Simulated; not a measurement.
**BeSe+ (quartet): from Hartree-Fock to the top rungs at distance Se1–Be2 = 2.560 Å, cc-pVDZ**

Aim: climb from Hartree-Fock through coupled cluster and multireference methods for BeSe+ (quartet) at one geometry and basis, and see what each rung misses.

The runs use an electronic-structure code, Gaussian basis; cc-pVDZ, core rule «outside noble gas», up to 15 orbitals frozen.

The runs, in order: UHF; CCSD(T) on ROHF; CCSD(T) on UHF; BCCD(T) on ROHF; CISD as a restricted active space (open shells left free, so some higher excitations enter); CCSDT(Q) on ROHF; CCSDT(Q) on UHF; CASSCF and MRCISD+Q, 5 electrons in 5 orbitals; CASSCF and NEVPT2, 5 electrons in 5 orbitals; Full CI.

40 further runs of the same task are left out: 18 for a known fault of the program, 17 that didn't finish, 5 set aside as unsound or not needed. Runs told in other sessions of the task aren't counted.

## Step 1: The geometry

The geometry derives from a PBE0/def2-TZVP stationary point (not a proven minimum). One bond is set to the value named and the two fragments are kept rigid. No spin-orbit coupling is included. The filled d shell of Se may be among the frozen orbitals whatever the setting's name suggests.

2 atoms, charge 1, spin multiplicity 4.

Atoms are counted from 1 here; the program's logs count them from 0.

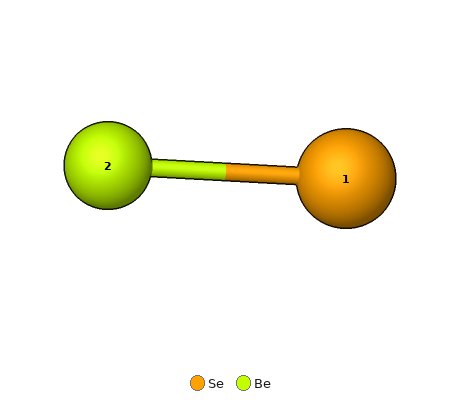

The geometry (selenium orange, beryllium green); atoms are numbered from 1 in the order of the file.

As a file:

```xyz
2
BeSe
Se    0.0000    0.0000    0.0000
Be    0.0000    0.0000    2.5600
```

In the tables R marks a restricted open-shell determinant and U an unrestricted one; 'pair' is the active space of 5 electrons in 5 orbitals; energies count from the table's Hartree-Fock row.

## Step 2: UHF

File in.yaml:

```yaml
crystal:
  periodic: [false, false, false]
  atoms:
    - {symbol: Se, position_ang: [0.000000, 0.000000, 0.000000]}
    - {symbol: Be, position_ang: [0.000000, 0.000000, 2.560000]}
basis:
  gaussian: {orbitals: cc-pVDZ}
total_charge: 1
magnetization: {spin_polarized: true, initial_magnetization: 3}
hamiltonian: {xc: hf}
output: {orbitals: {seedname: orbitals}}
```

The run is started by

```
dft run in.yaml --threads 1 --pin off --events-out ev --progress --plain --max-ram 2393MiB
```

The program printed:

```text
Functional definition: HF
  name "HF"
  cite "Fock, Z. Phys. 61, 126 (1930) doi:10.1007/BF01340294"
  parent pbe
  exchange = exact_x
  correlation = 0
456 factors; integrals over basis functions are off by at most 1.1e-3 eV
mean field evaluation 1: about -65691.1032 eV, gradient 6.8e0 eV
mean field evaluation 2: about -65691.1171 eV, gradient 6.9e0 eV
mean field evaluation 4: about -65691.7746 eV, gradient 1.5e0 eV
mean field evaluation 8: about -65691.8789 eV, gradient 1.7e-1 eV
mean field -65691.88030018 eV, -2414.1320734758 hartree, gradient 4.9e-5 eV, S^2 3.774775; 0 other end points of the search recorded, 0 dependent functions left out
reference -65691.88030018 eV, -2414.1320734758 hartree; 20, 17 occupied and 21, 24 virtual orbitals, 456 factors
Total energy: -65691.88030018 eV, -2414.1320734758 hartree
```

It took 0.45 s on 1 thread of AMD EPYC 7B13, shared host.

From the report: ⟨S²⟩ of the determinant 3.775 (pure quartet: 3.75).

## Step 3: CCSD(T) on ROHF

File in.yaml:

```yaml
crystal:
  periodic: [false, false, false]
  atoms:
    - {symbol: Se, position_ang: [0.000000, 0.000000, 0.000000]}
    - {symbol: Be, position_ang: [0.000000, 0.000000, 2.560000]}
basis:
  gaussian: {orbitals: cc-pVDZ}
total_charge: 1
magnetization: {spin_polarized: false, initial_magnetization: 3}
correlation: {method: ccsd_t, electrons: outside_noble_gas}
```

Launched as before.

The program printed (excerpt; [...] marks lines left out):

```text
Functional definition: HF
  name "HF"
  cite "Fock, Z. Phys. 61, 126 (1930) doi:10.1007/BF01340294"
  parent pbe
[...]
456 factors; integrals over basis functions are off by at most 1.1e-3 eV
[...]
mean field -65691.72001763 eV, -2414.1261832008 hartree, gradient 1.1e-6 eV, S^2 3.750000; 4 other end points of the search recorded, 0 dependent functions left out
[...]
determinant -65691.72001763 eV, -2414.1261832008 hartree, with singles and doubles -65694.58964127 eV, -2414.2316399245 hartree
determinant -65690.10230873 eV, -2414.0667334952 hartree, with singles and doubles -65692.80134831 eV, -2414.1659213703 hartree
determinant -65688.58226385 eV, -2414.0108728761 hartree, with singles and doubles -65691.60880261 eV, -2414.1220961242 hartree
15 core orbitals not correlated: weight in the atoms' cores, before any rotation towards them, 1.000 or more for the frozen orbitals, at most 0.000 for the correlated occupied ones
reference -65691.72001763 eV, -2414.1261832008 hartree; 5, 2 occupied and 21, 24 virtual orbitals, 456 factors
second order -2.23326347 eV of doubles, -0.08523326 eV of singles
cycle   1  -2.86990955 eV  change   -2.9e-4 eV  update   9.0e-4
[...]
cycle   7  -2.87048924 eV  change   -2.0e-6 eV  update   4.2e-6
perturbative correction -0.06711316 eV, -0.0024663633 hartree
Total energy: -65694.65762003 eV, -2414.2341380979 hartree
```

Wall time 1.4 s (1 thread of AMD EPYC 7B13, shared host).

From the report: correlation -2.9376 eV; T1 0.033; largest double amplitude 0.05.

## Step 4: CCSD(T) on UHF

in.yaml: that of step 3 with these lines changed.

```diff
@@ -8,3 +8,3 @@
 total_charge: 1
-magnetization: {spin_polarized: false, initial_magnetization: 3}
+magnetization: {spin_polarized: true, initial_magnetization: 3}
 correlation: {method: ccsd_t, electrons: outside_noble_gas}
```

Same command.

The program printed (excerpt; [...] marks lines left out):

```text
Functional definition: HF
  name "HF"
  cite "Fock, Z. Phys. 61, 126 (1930) doi:10.1007/BF01340294"
  parent pbe
[...]
456 factors; integrals over basis functions are off by at most 1.1e-3 eV
[...]
mean field -65691.88030018 eV, -2414.1320734758 hartree, gradient 3.0e-6 eV, S^2 3.774775; 2 other end points of the search recorded, 0 dependent functions left out
determinant -65691.88030018 eV, -2414.1320734758 hartree, with singles and doubles -65694.60676989 eV, -2414.2322693898 hartree
determinant -65690.20618790 eV, -2414.0705509844 hartree, with singles and doubles -65692.81034489 eV, -2414.1662519887 hartree
determinant -65688.75060723 eV, -2414.0170593813 hartree, with singles and doubles -65691.61279192 eV, -2414.1222427288 hartree
15 core orbitals not correlated: weight in the atoms' cores, before any rotation towards them, 1.000 or more for the frozen orbitals, at most 0.000 for the correlated occupied ones
reference -65691.88030018 eV, -2414.1320734758 hartree; 5, 2 occupied and 21, 24 virtual orbitals, 456 factors
second order -2.17102832 eV of doubles, -0.00000000 eV of singles
cycle   1  -2.72667872 eV  change   -2.1e-4 eV  update   7.8e-4
[...]
cycle   7  -2.72713670 eV  change   -3.8e-6 eV  update   3.3e-6
perturbative correction -0.06067557 eV, -0.0022297859 hartree
Total energy: -65694.66811245 eV, -2414.2345236870 hartree
```

It took 1.6 s on 1 thread of AMD EPYC 7B13, shared host.

From the report: ⟨S²⟩ of the determinant 3.775 (pure quartet: 3.75); correlation -2.7878 eV; T1 0.020; largest double amplitude 0.05.

## Step 5: BCCD(T) on ROHF

in.yaml: that of step 4 with these lines changed.

```diff
@@ -8,3 +8,3 @@
 total_charge: 1
-magnetization: {spin_polarized: true, initial_magnetization: 3}
-correlation: {method: ccsd_t, electrons: outside_noble_gas}
+magnetization: {spin_polarized: false, initial_magnetization: 3}
+correlation: {method: bccd_t, electrons: outside_noble_gas}
```

Launched as before.

The program printed (excerpt; [...] marks lines left out):

```text
Functional definition: HF
  name "HF"
  cite "Fock, Z. Phys. 61, 126 (1930) doi:10.1007/BF01340294"
  parent pbe
[...]
456 factors; integrals over basis functions are off by at most 1.1e-3 eV
[...]
mean field -65691.72001763 eV, -2414.1261832008 hartree, gradient 1.1e-6 eV, S^2 3.750000; 4 other end points of the search recorded, 0 dependent functions left out
[...]
determinant -65691.72001763 eV, -2414.1261832008 hartree, with singles and doubles -65694.58964127 eV, -2414.2316399245 hartree
determinant -65690.10230873 eV, -2414.0667334952 hartree, with singles and doubles -65692.80134831 eV, -2414.1659213703 hartree
determinant -65688.58226385 eV, -2414.0108728761 hartree, with singles and doubles -65691.60880261 eV, -2414.1220961242 hartree
15 core orbitals not correlated: weight in the atoms' cores, before any rotation towards them, 1.000 or more for the frozen orbitals, at most 0.000 for the correlated occupied ones
reference -65691.72001763 eV, -2414.1261832008 hartree; 5, 2 occupied and 21, 24 virtual orbitals, 456 factors
second order -2.23326347 eV of doubles, -0.08523326 eV of singles
cycle   1  -2.87757160 eV  change   -7.9e-3 eV  update   7.6e-3
[...]
cycle   9  -2.87643961 eV  change    1.0e-6 eV  update   7.7e-6
perturbative correction -0.06181488 eV, -0.0022716549 hartree
Total energy: -65694.65827212 eV, -2414.2341620616 hartree
```

It took 1.8 s on 1 thread of AMD EPYC 7B13, shared host.

From the report: correlation -2.9383 eV; largest double amplitude 0.05.

## Step 6: CISD as a restricted active space (open shells left free, so some higher excitations enter)

in.yaml: that of step 5 with these lines changed.

```diff
@@ -9,2 +9,2 @@
 magnetization: {spin_polarized: false, initial_magnetization: 3}
-correlation: {method: bccd_t, electrons: outside_noble_gas}
+correlation: {active_space: {ras: {orbitals: [2, 3, 21], electrons: 7, max_holes: 2, max_particles: 2}, fixed_orbitals: true}}
```

Same command.

The program printed:

```text
Functional definition: HF
  name "HF"
  cite "Fock, Z. Phys. 61, 126 (1930) doi:10.1007/BF01340294"
  parent pbe
  exchange = exact_x
  correlation = 0
456 factors; integrals over basis functions are off by at most 1.1e-3 eV
mean field evaluation 1: about -65691.1020 eV, gradient 6.9e0 eV
mean field evaluation 2: about -65691.1142 eV, gradient 7.0e0 eV
mean field evaluation 4: about -65691.6490 eV, gradient 1.3e0 eV
mean field evaluation 8: about -65691.7146 eV, gradient 4.5e-1 eV
mean field evaluation 16: about -65691.7200 eV, gradient 1.1e-6 eV
mean field -65691.72001763 eV, -2414.1261832008 hartree, gradient 1.1e-6 eV, S^2 3.750000; 2 other end points of the search recorded, 0 dependent functions left out
reference -65691.72001763 eV, -2414.1261832008 hartree; 20, 17 occupied and 21, 24 virtual orbitals, 456 factors
state -65694.50714358 eV, -2414.2286081902 hartree
Total energy: -65694.50714358 eV, -2414.2286081902 hartree
```

Run time: 1.3 s. Hardware: 1 thread of AMD EPYC 7B13, shared host.

From the report: 6,478 determinants.

## Step 7: CCSDT(Q) on ROHF

in.yaml: that of step 6 with these lines changed.

```diff
@@ -9,2 +9,2 @@
 magnetization: {spin_polarized: false, initial_magnetization: 3}
-correlation: {active_space: {ras: {orbitals: [2, 3, 21], electrons: 7, max_holes: 2, max_particles: 2}, fixed_orbitals: true}}
+correlation: {method: ccsdt_q, electrons: outside_noble_gas}
```

Launched as before.

The program printed (excerpt; [...] marks lines left out):

```text
Functional definition: HF
  name "HF"
  cite "Fock, Z. Phys. 61, 126 (1930) doi:10.1007/BF01340294"
  parent pbe
[...]
765 factors; integrals over basis functions are off by at most 1.3e-7 eV
[...]
mean field -65691.72004724 eV, -2414.1261842888 hartree, gradient 1.1e-6 eV, S^2 3.750000; 4 other end points of the search recorded, 0 dependent functions left out
determinant -65691.72004724 eV, -2414.1261842888 hartree, with singles and doubles -65694.58968008 eV, -2414.2316413509 hartree
determinant -65690.10233628 eV, -2414.0667345077 hartree, with singles and doubles -65692.80137441 eV, -2414.1659223293 hartree
determinant -65688.58233667 eV, -2414.0108755524 hartree, with singles and doubles -65691.60888125 eV, -2414.1220990143 hartree
15 core orbitals not correlated: weight in the atoms' cores, before any rotation towards them, 1.000 or more for the frozen orbitals, at most 0.000 for the correlated occupied ones
reference -65691.72004724 eV, -2414.1261842888 hartree; 5, 2 occupied and 21, 24 virtual orbitals, 765 factors
second order -2.23327233 eV of doubles, -0.08523283 eV of singles
cycle   1  -2.69890534 eV  change   -3.8e-1 eV  update   5.8e-2
[...]
cycle  17  -2.95518434 eV  change    5.0e-8 eV  update   7.2e-7
perturbative correction -0.00447517 eV, -0.0001644596 hartree
Total energy: -65694.67970675 eV, -2414.2349497697 hartree
```

It took 4.8 s on 1 thread of AMD EPYC 7B13, shared host.

From the report: correlation -2.9597 eV; T1 0.036; largest double amplitude 0.06.

[end of part 1 of 2]
